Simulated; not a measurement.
# Phonons of MgO (Periclase, Fm-3m) against volume

Wanted: Grüneisen parameters and pressure coefficients of the modes of MgO (Periclase, Fm-3m).

Program: an electronic-structure code. Level of theory: DFT PBEsol, scalar-relativistic, plane waves, PAW; PAW set soft_1. Results are calculated unless marked as measured.

The database entry behind the starting cell differs from later determinations by our own check (about 0.1 % long), so it need not match the best structure at ambient conditions.

## Step 1: The starting structure

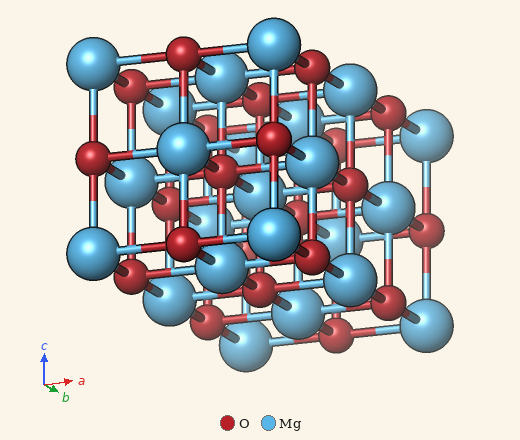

The cell as given, from a free direction (oxygen red, magnesium blue). 1×2×1 cells are drawn. This picture shows the conventional cell, with its axes. Some periodic images of atoms are drawn too.

## Step 2: Bringing the structure to rest

The cell and atoms are relaxed, since residual forces and stress would shift the frequencies.

File input.yaml:

```yaml
crystal:
  lattice:
    - [0.0, 2.1085, 2.1085]
    - [2.1085, 0.0, 2.1085]
    - [2.1085, 2.1085, 0.0]
  atoms:
    - { symbol: O, position: [0.5, 0.5, 0.5] }
    - { symbol: Mg, position: [0.0, 0.0, 0.0] }
kpoints:
  mp_grid: { grid: [10, 10, 10] }
hamiltonian:
  xc: pbesol
  pseudopotentials: { kind: paw, paw: { folder: soft_1 }, xc_functional: pbe }
scf:
  occupations: { method: gaussian, width: 0.02 }
output:
  forces: true
  stress: true
  eigenvalues: true
  write_density: true
  write_potential: true
  elf: true
  volumetric_format: npy
relax:
  adjacent_minimum: "off"
  f_tol: 0.005
  max_steps: 80
  cell: { stress_tol: 0.05 }
```

Command:

```sh
> dft run input.yaml --threads 4 --pin off --max-ram 10240MiB --backend cpu --events-out ev --progress --plain --runs-dir out
```

Numbers of over 12 decimals in the logs are rounded to 6 here.

The log of the run:

```text
Engine: dft, aarch64-unknown-linux-gnu
Pseudopotentials: kind: paw
Pseudopotential: O, paw, valence charge 6, recommended cutoff 420 eV (normal), soft_1/O.paw
Pseudopotential: Mg, paw, valence charge 10, recommended cutoff 420 eV (normal), soft_1/Mg.paw
Functional definition: PBEsol
  exchange = pbesol_x
  correlation = pbesol_c
Crystal: 2 atoms, lattice volume = 18.748 Å³
Basis set: ecut = 420 eV, 339 PW (Γ), exchange–correlation on 40×40×40 points (8 copies of the dense FFT grid, shifted against one another)
Bands: 12, of which v1, the nominal top of the filled ones, is band 8 counted from 1 (7 counted from 0)
Symmetry: 48 space group operations
Space group: Fm-3m (ITA 225), of the structure as read, at distance tolerance 2.7e-5 Å
k-points: 47 of 1000
Non-local potential: O, projectors of the file, l = 0: 2, l = 1: 2, l = 2: 1
Non-local potential: Mg, projectors of the file, l = 0: 3, l = 1: 2, l = 2: 1
PAW form: soft (Blöchl's): semilocal exchange-correlation on the pseudo side does not see the compensation charge
PAW frozen core: O, regenerated for the run's functional, and the local potential with it (the file was generated under x = pbe(κ = 0.804, μ = 0.219515), c = pbe(β = 0.066725))
PAW frozen core: Mg, regenerated for the run's functional, and the local potential with it (the file was generated under x = pbe(κ = 0.804, μ = 0.219515), c = pbe(β = 0.066725))
PAW one-centre angular grid: O, 110 points (default); XC on 64 Gauss nodes
PAW one-centre angular grid: Mg, 110 points (default); XC on 64 Gauss nodes
Initial density: superposition of atomic densities (chi_scale 0.1, normalization cell, long waves kept (reshape's long-wave potential 0.00 eV rms))
Initial wavefunctions: pseudopotential atomic-orbital guess
Functional: x = pbesol(κ = 0.804, μ = 0.123457), c = pbesol(β = 0.046)
SCF iter   1: F=—  HF=-2475.877999 eV  |F-HF|=—  |Δ(HF+E_count)|=         —  Δρ=7.13e-2  dr2=4.75e-1  ethr=3.10e-3  ⟨swp⟩=6.0  Hψ=3431  notcnv=0
preconditioner: auto → none  [insulator: Δε(μ)=4.249 eV  Ē_g=18.141 eV  σ=0.020 eV  W_gap=1.00  n_scr=8 (ndim 8)  ℏωp=24.3 eV  f_vac=0.000  D(μ)=0.00/eV (n_scr^D=0)  ε∞_Penn≈2.8]
SCF iter   2: F=—  HF=-2475.836635 eV  |F-HF|=—  |Δ(HF+E_count)|=   4.14e-2  Δρ=2.70e-2  dr2=7.78e-2  ethr=2.97e-3  ⟨swp⟩=2.7  Hψ=1238  notcnv=0
SCF iter   3: F=—  HF=-2475.871802 eV  |F-HF|=—  |Δ(HF+E_count)|=   3.52e-2  Δρ=5.01e-3  dr2=3.49e-3  ethr=4.86e-4  ⟨swp⟩=2.6  Hψ=1011  notcnv=0
SCF iter   4: F=—  HF=-2475.874229 eV  |F-HF|=—  |Δ(HF+E_count)|=   2.43e-3  Δρ=4.04e-4  dr2=1.94e-5  ethr=2.18e-5  ⟨swp⟩=2.2  Hψ=1068  notcnv=0
SCF iter   5: F=—  HF=-2475.874204 eV  |F-HF|=—  |Δ(HF+E_count)|=   2.50e-5  Δρ=9.90e-5  dr2=1.16e-6  ethr=1.21e-7  ⟨swp⟩=2.1  Hψ=936  notcnv=0
SCF iter   6: F=-2475.874204 eV  HF=-2475.874204 eV  |F-HF|=2.09e-9  |Δ(HF+E_count)|=   3.25e-7  Δρ=7.16e-6  dr2=2.28e-9  ethr=6.25e-10  ⟨swp⟩=9.6  Hψ=4095  notcnv=0
SCF 1 converged in 6 iterations: F = -2475.874204 eV  dr2 = 2.28e-9
  greatest PAW one-centre occupation: 1.000 electrons in one spin orbital (limit 2), on the Mg atom at site 1 (counted from 0), in its partial waves of l = 0
relax step   1: F+E_penalty+E_count = -2475.87420394 eV  Δ(F+E_penalty+E_count) = +0.000e0 eV  max|allowed force component| = 8.119e-30 eV/Å  Δτ_max = 0.0000 Å  P = -0.234 GPa  Ω = 18.748 Å³  (6 SCF iters, dr2 threshold 1.00e-7 eV, accepted)
Crystal: 2 atoms, lattice volume = 18.736 Å³
Initial density: handed on by an earlier stage of this run
Initial wavefunctions: those handed on with the density
iter 1 solved again at ethr=4.08e-9 eV; its pass at ethr=3.10e-3 eV (dr2=6.52e-7 eV) is discarded
SCF iter   1: F=—  HF=-2475.874266 eV  |F-HF|=—  |Δ(HF+E_count)|=         —  Δρ=6.86e-5  dr2=6.04e-7  ethr=4.08e-9  ⟨swp⟩=2.2  Hψ=3932  notcnv=0
preconditioner: auto → none  [insulator: Δε(μ)=4.613 eV  Ē_g=18.362 eV  σ=0.020 eV  W_gap=1.00  n_scr=8 (ndim 8)  ℏωp=24.3 eV  f_vac=0.000  D(μ)=0.00/eV (n_scr^D=0)  ε∞_Penn≈2.7]
iter 2 did not close the SCF: its close was put off for the readings that it lacked (scf_convergence_deferred on its scf_iter line)
SCF iter   2: F=-2475.874246 eV  HF=-2475.874246 eV  |F-HF|=2.07e-8  |Δ(HF+E_count)|=   1.93e-5  Δρ=2.33e-5  dr2=6.73e-8  ethr=3.78e-9  ⟨swp⟩=2.6  Hψ=808  notcnv=0
iter 3 did not close the SCF: its close was put off for the readings that it lacked (scf_convergence_deferred on its scf_iter line)
SCF iter   3: F=-2475.874246 eV  HF=-2475.874246 eV  |F-HF|=6.15e-10  |Δ(HF+E_count)|=   1.38e-9  Δρ=4.00e-6  dr2=1.64e-9  ethr=4.21e-10  ⟨swp⟩=2.1  Hψ=714  notcnv=0
iter 4 did not close the SCF: its close was put off for the readings that it lacked (scf_convergence_deferred on its scf_iter line)
SCF iter   4: F=-2475.874246 eV  HF=-2475.874246 eV  |F-HF|=6.37e-12  |Δ(HF+E_count)|=  8.63e-10  Δρ=3.43e-7  dr2=2.09e-11  ethr=1.02e-11  ⟨swp⟩=2.3  Hψ=746  notcnv=0
iter 5 did not close the SCF: its close was put off for the readings that it lacked (scf_convergence_deferred on its scf_iter line)
SCF iter   5: F=-2475.874246 eV  HF=-2475.874246 eV  |F-HF|=4.55e-13  |Δ(HF+E_count)|=  1.36e-12  Δρ=1.03e-7  dr2=6.03e-13  ethr=1.00e-12  ⟨swp⟩=1.0  Hψ=564  notcnv=0
SCF iter   6: F=-2475.874246 eV  HF=-2475.874246 eV  |F-HF|=9.09e-13  |Δ(HF+E_count)|=  4.55e-13  Δρ=6.52e-9  dr2=2.98e-15  ethr=1.00e-12  ⟨swp⟩=3.5  Hψ=2127  notcnv=0
SCF 2 converged in 6 iterations: F = -2475.874246 eV  dr2 = 2.98e-15
relax step   2: F+E_penalty+E_count = -2475.87424650 eV  Δ(F+E_penalty+E_count) = -4.256e-5 eV  max|allowed force component| = 8.562e-30 eV/Å  Δτ_max = 0.0000 Å  P = -0.133 GPa  Ω = 18.736 Å³  energy of the carried Pulay correction = +2.916e-5 eV  (6 SCF iters, dr2 threshold 1.37e-7 eV, accepted)
Crystal: 2 atoms, lattice volume = 18.721 Å³
iter 1 solved again at ethr=6.92e-9 eV; its pass at ethr=3.10e-3 eV (dr2=1.11e-6 eV) is discarded
SCF iter   1: F=—  HF=-2475.874311 eV  |F-HF|=—  |Δ(HF+E_count)|=         —  Δρ=8.79e-5  dr2=1.05e-6  ethr=6.92e-9  ⟨swp⟩=2.2  Hψ=3931  notcnv=0
preconditioner: auto → none  [insulator: Δε(μ)=4.621 eV  Ē_g=18.371 eV  σ=0.020 eV  W_gap=1.00  n_scr=8 (ndim 8)  ℏωp=24.3 eV  f_vac=0.000  D(μ)=0.00/eV (n_scr^D=0)  ε∞_Penn≈2.7]
SCF iter   2: F=—  HF=-2475.874291 eV  |F-HF|=—  |Δ(HF+E_count)|=   1.95e-5  Δρ=2.94e-5  dr2=1.19e-7  ethr=6.53e-9  ⟨swp⟩=2.7  Hψ=855  notcnv=0
iter 3 did not close the SCF: its close was put off for the readings that it lacked (scf_convergence_deferred on its scf_iter line)
SCF iter   3: F=-2475.874291 eV  HF=-2475.874291 eV  |F-HF|=9.35e-10  |Δ(HF+E_count)|=  6.32e-10  Δρ=5.41e-6  dr2=3.08e-9  ethr=7.42e-10  ⟨swp⟩=2.1  Hψ=704  notcnv=0
iter 4 did not close the SCF: its close was put off for the readings that it lacked (scf_convergence_deferred on its scf_iter line)
SCF iter   4: F=-2475.874291 eV  HF=-2475.874291 eV  |F-HF|=1.82e-12  |Δ(HF+E_count)|=   1.36e-9  Δρ=3.92e-7  dr2=2.00e-11  ethr=1.93e-11  ⟨swp⟩=2.2  Hψ=718  notcnv=0
iter 5 did not close the SCF: its close was put off for the readings that it lacked (scf_convergence_deferred on its scf_iter line)
SCF iter   5: F=-2475.874291 eV  HF=-2475.874291 eV  |F-HF|=9.09e-13  |Δ(HF+E_count)|=  4.09e-12  Δρ=3.74e-8  dr2=1.29e-13  ethr=1.00e-12  ⟨swp⟩=1.1  Hψ=568  notcnv=0
SCF iter   6: F=-2475.874291 eV  HF=-2475.874291 eV  |F-HF|=4.55e-13  |Δ(HF+E_count)|=  4.55e-13  Δρ=1.37e-8  dr2=1.57e-14  ethr=1.00e-12  ⟨swp⟩=3.5  Hψ=2113  notcnv=0
SCF 3 converged in 6 iterations: F = -2475.874291 eV  dr2 = 1.57e-14
relax step   3: F+E_penalty+E_count = -2475.87429139 eV  Δ(F+E_penalty+E_count) = -4.489e-5 eV  max|allowed force component| = 7.995e-30 eV/Å  Δτ_max = 0.0000 Å  P = +0.000 GPa  Ω = 18.721 Å³  energy of the carried Pulay correction = +6.765e-5 eV  (6 SCF iters, accepted)
Initial wavefunctions: pseudopotential atomic-orbital guess (no wavefunctions were taken with the density)
iter 1 solved again at ethr=1.16e-7 eV; its pass at ethr=3.10e-3 eV (dr2=1.85e-5 eV) is discarded
SCF iter   1: F=—  HF=-2475.874221 eV  |F-HF|=—  |Δ(HF+E_count)|=         —  Δρ=1.36e-5  dr2=4.83e-9  ethr=1.16e-7  ⟨swp⟩=3.4  Hψ=5120  notcnv=0
eigensolver tolerance schedule: the retry pair's looser diagonalisation over-reported the residual by 3837.88 of it (diagonalisation noise at 0.17 of the residual, at the tolerance the schedule requests for it); recorded, not acted on — ethr = c·dr2/N_el stays at c = 1.0e-1
preconditioner: auto → none  [insulator: Δε(μ)=4.620 eV  Ē_g=18.371 eV  σ=0.020 eV  W_gap=1.00  n_scr=8 (ndim 8)  ℏωp=24.3 eV  f_vac=0.000  D(μ)=0.00/eV (n_scr^D=0)  ε∞_Penn≈2.7]
SCF iter   2: F=—  HF=-2475.874201 eV  |F-HF|=—  |Δ(HF+E_count)|=   1.98e-5  Δρ=6.46e-6  dr2=9.36e-10  ethr=3.02e-11  ⟨swp⟩=2.8  Hψ=1077  notcnv=0
SCF iter   3: F=—  HF=-2475.874201 eV  |F-HF|=—  |Δ(HF+E_count)|=   1.68e-9  Δρ=9.78e-7  dr2=2.40e-11  ethr=5.85e-12  ⟨swp⟩=2.0  Hψ=752  notcnv=0
iter 4 did not close the SCF: its close was put off for the readings that it lacked (scf_convergence_deferred on its scf_iter line)
SCF iter   4: F=-2475.874201 eV  HF=-2475.874201 eV  |F-HF|=1.36e-12  |Δ(HF+E_count)|=  4.18e-11  Δρ=1.27e-7  dr2=4.45e-13  ethr=1.00e-12  ⟨swp⟩=1.5  Hψ=639  notcnv=0
iter 5 did not close the SCF: its close was put off for the readings that it lacked (scf_convergence_deferred on its scf_iter line)
SCF iter   5: F=-2475.874201 eV  HF=-2475.874201 eV  |F-HF|=0.00e0  |Δ(HF+E_count)|=  2.27e-12  Δρ=4.66e-8  dr2=6.65e-14  ethr=1.00e-12  ⟨swp⟩=1.0  Hψ=564  notcnv=0
iter 6 did not close the SCF: its close was put off for the readings that it lacked (scf_convergence_deferred on its scf_iter line)
SCF iter   6: F=-2475.874201 eV  HF=-2475.874201 eV  |F-HF|=4.55e-13  |Δ(HF+E_count)|=  4.55e-13  Δρ=5.07e-9  dr2=1.55e-15  ethr=1.00e-12  ⟨swp⟩=1.0  Hψ=564  notcnv=0
iter 7 did not close the SCF: its close was put off for the readings that it lacked (scf_convergence_deferred on its scf_iter line)
SCF iter   7: F=-2475.874201 eV  HF=-2475.874201 eV  |F-HF|=9.09e-13  |Δ(HF+E_count)|=  4.55e-13  Δρ=2.65e-10  dr2=4.87e-18  ethr=1.00e-12  ⟨swp⟩=1.0  Hψ=564  notcnv=0
SCF iter   8: F=-2475.874201 eV  HF=-2475.874201 eV  |F-HF|=0.00e0  |Δ(HF+E_count)|=  4.55e-13  Δρ=3.33e-10  dr2=6.94e-18  ethr=1.00e-12  ⟨swp⟩=2.0  Hψ=1558  notcnv=0
SCF 4 converged in 8 iterations: F = -2475.874201 eV  dr2 = 6.94e-18
relax step   4: F+E_penalty+E_count = -2475.87420073 eV  Δ(F+E_penalty+E_count) = +9.065e-5 eV  max|allowed force component| = 8.152e-30 eV/Å  Δτ_max = 0.0000 Å  P = -0.008 GPa  Ω = 18.721 Å³  stress off target by 8.06e-3 GPa  SCF on the basis re-selected at this cell (its energy is not comparable with the rows above)  (8 SCF iters)
basis re-selected at this cell: Δ(F+E_penalty+E_count) = +9.065e-5 eV, ΔP = -0.008 GPa vs the last step (what re-selecting the basis moved, of the pressure what is left beyond the Pulay correction that the steps carried, after the strain that the cell walked since its last selection, with what the two solves' SCF thresholds leave and, on support functions, any second-order correction that the steps lacked; it is no m [...]
SCF converged after 8 iterations
Free energy (F): -2475.874201 eV
Harris-Foulkes:  -2475.874201 eV  (|F-HF|=0.00e0)
Internal energy: -2475.874201 eV  (E = F + TS)
E sigma→0 (E₀):  -2475.874201 eV
Fermi energy:    10.218994 eV
--- Per-component energies (eV) ---
  E_band       = -293.710497
  E_kinetic    = 242.684174
  E_local      = -1692.758961  (includes V_loc(G=0)·N_el)
  E_nonlocal   = 247.638913
  E_hartree    = 560.583728
  E_xc         = -99.357432
  E_vxc        = -127.982448  (∫ρ·V_xc dr)
  E_paw        = -446.281283  (= ΣΔE_a)
  E_vpaw       = -84.460363  (= ΣTr[D̂ρ^β])
  E_aug_tail   = 0.000732  (compensation charges beyond the density's cutoff)
  E_ewald      = -1288.478222
  E_core_change = 0.094150  (= ΣΔE_core)
  E_smearing   = -0.000000  (= −TS)
  E_closure    = 0.000000  (closes the sum)
  Σ components = -2475.874201   (vs F -2475.874201, Δ=0.00e0)
--- Forces (eV/Å), atoms counted from 1 ---
  atom   1  O      0.00000000    -0.00000000     0.00000000
  atom   2  Mg    -0.00000000     0.00000000     0.00000000
  max |Σ_I F_I| component: 1.63e-29 eV/Å
--- Stress (GPa, compression-positive) ---
       -0.008064      -0.000000      -0.000000
       -0.000000      -0.008064      -0.000000
       -0.000000      -0.000000      -0.008064
  P = ⅓ Tr σ = -0.0081 GPa (-0.081 kbar)
--- Band table (eV; the first three rows and the last of 47) ---
  k-point 0: bands = [... 4 lower, -9.2709, 7.9088, 7.9088, 7.9088, 12.5291, 23.5484, 23.5484, 23.5484]
  k-point 1: bands = [... 4 lower, -9.1599, 7.2477, 7.8411, 7.8411, 13.1625, 22.2774, 23.7860, 23.7860]
  k-point 2: bands = [... 4 lower, -8.8550, 5.9154, 7.6697, 7.6697, 14.3548, 20.7658, 24.2699, 24.2699]
  k-point 46: bands = [... 4 lower, -7.6442, 4.5521, 5.3632, 6.1644, 18.7521, 19.6342, 19.9395, 23.6952]
--- Relaxed structure (3 steps of the walk, 3 accepted, 1 SCFs on fresh bases) ---
  F+E_penalty+E_count = -2475.87420073 eV   max|allowed force component| = 8.152e-30 eV/Å   (the final SCF, on the basis selected at the relaxed cell)
  cell:  # Å, volume = 18.7207 Å³
    - [0, 2.107483, 2.107483]
    - [2.107483, 0, 2.107483]
    - [2.107483, 2.107483, 0]
  atoms:
    - { symbol: O, position: [0.5, 0.5, 0.5] }
    - { symbol: Mg, position: [0, 0, 0] }
```

Elapsed: 2.2 s, on 4 threads of Arm Neoverse N1, shared host; peak memory 0.27 GiB; 6.8 s of CPU time.

Little changed from the start: no atom moved by 0.005 Å and no cell edge by 0.1 %.

This step gave:

```
pressure          : -0.008064 GPa
gap on the k-mesh : 4.620 eV
volume per atom   : 9.360 Å³
```

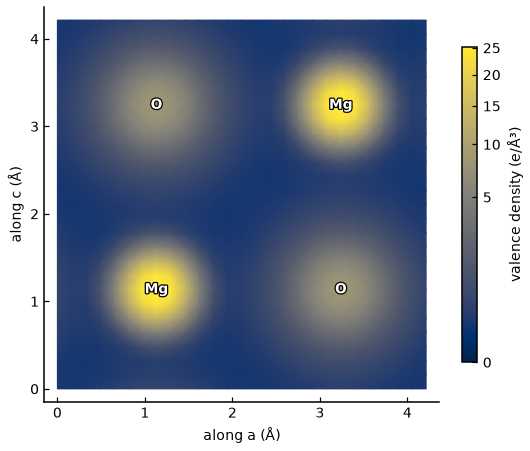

Valence density in the ac plane of the conventional cell at fractional y = 0.000, with atoms of O and Mg within 0.2 Å of it. It is the smooth field of the valence electrons, not physical close to the nuclei. The map starts off the cell's origin, so that atoms lie inside it. The colour scale is stretched toward low values.

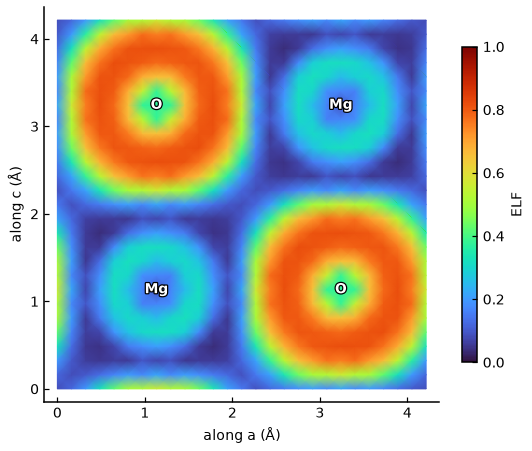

ELF in the ac plane of the conventional cell at fractional y = 0.000, with atoms of O and Mg within 0.2 Å of it. It is the smooth field of the valence electrons, not physical close to the nuclei. The map starts off the cell's origin, so that atoms lie inside it.

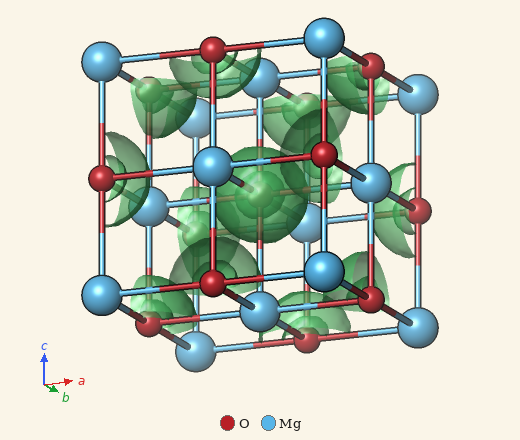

Surface of ELF = 0.74.

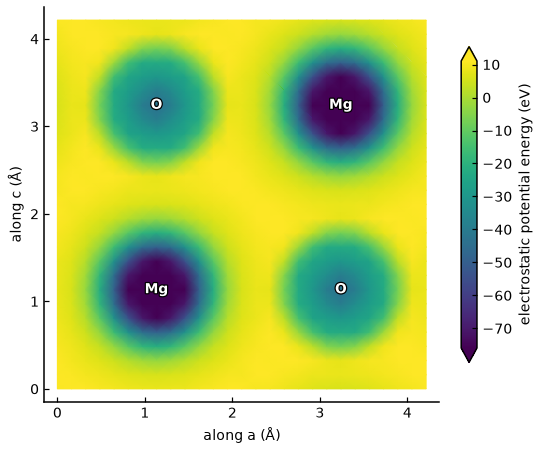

Electrostatic potential energy in the ac plane of the conventional cell at fractional y = 0.000, with atoms of O and Mg within 0.2 Å of it. With pseudopotentials it is smooth inside the atoms' cores, unlike the true potential. The map starts off the cell's origin, so that atoms lie inside it.

In this step the volume went from 9.37 to 9.36 Å³/atom.

## Step 3: Tight relaxation

Phonons need small forces and stress, so the relaxation is finished with tight tolerances on 12×12×12 k points.

File input.yaml:

```yaml
crystal:
  lattice:
    - [0.0, 2.1074832132, 2.1074832132]
    - [2.1074832132, 0.0, 2.1074832132]
    - [2.1074832132, 2.1074832132, 0.0]
  atoms:
    - { symbol: O, position: [0.5, 0.5, 0.5] }
    - { symbol: Mg, position: [0.0, 0.0, 0.0] }
kpoints:
  mp_grid: { grid: [12, 12, 12] }
hamiltonian:
  xc: pbesol
  pseudopotentials: { kind: paw, paw: { folder: soft_1 }, xc_functional: pbe }
scf:
  occupations: { method: fixed }
output:
  forces: true
  stress: true
  eigenvalues: true
relax:
  adjacent_minimum: "off"
  f_tol: 0.001
  max_steps: 60
  cell: { stress_tol: 0.01 }
```

The log of the run:

```text
[...]
Crystal: 2 atoms, lattice volume = 18.721 Å³
Basis set: ecut = 420 eV, 339 PW (Γ), exchange–correlation on 40×40×40 points (8 copies of the dense FFT grid, shifted against one another)
Bands: 12, of which v1, the nominal top of the filled ones, is band 8 counted from 1 (7 counted from 0)
Symmetry: 48 space group operations
[...]
k-points: 72 of 1728
[...]
k-point 71: bands = [... 4 lower, -7.6378, 4.9361, 4.9361, 6.1251, 19.3973, 19.3973, 19.9585, 23.2874]
--- Relaxed structure (1 steps of the walk, 1 accepted, 1 SCFs on fresh bases) ---
[...]
cell:  # Å, volume = 18.7207 Å³
    - [0.0, 2.1074832132, 2.1074832132]
    - [2.1074832132, 0.0, 2.1074832132]
    - [2.1074832132, 2.1074832132, 0.0]
  atoms:
    - { symbol: O, position: [0.5, 0.5, 0.5] }
    - { symbol: Mg, position: [0.0, 0.0, 0.0] }
[key lines of the parts left out:]
SCF converged after 6 iterations
Free energy (F): -2475.874240 eV
Fermi energy:    7.908775 eV
P = ⅓ Tr σ = -0.0054 GPa (-0.054 kbar)
```

Wall time 1.5 s (4 threads); peak memory 0.27 GiB; 4.8 s of CPU time.

Little changed from the start: no atom moved by 0.005 Å and no cell edge by 0.1 %.

Numbers from this step:

```
pressure : -0.005360 GPa
```

The forces vanish by symmetry and the pressure is -0.005 GPa, within the tolerances set. The cell now holds 9.36 Å³/atom.

(Part 1 of 3 ends here.)

[Logs are printed without paths, hosts, clocks, repeated set-up lines and the standing remarks that a program may print on its own settings, such as how far it seeks lower states.]

[Hosts, paths, dates, database ids (printed as entryN), source tags and the programs' standing remarks are cut or masked in the printed files.]
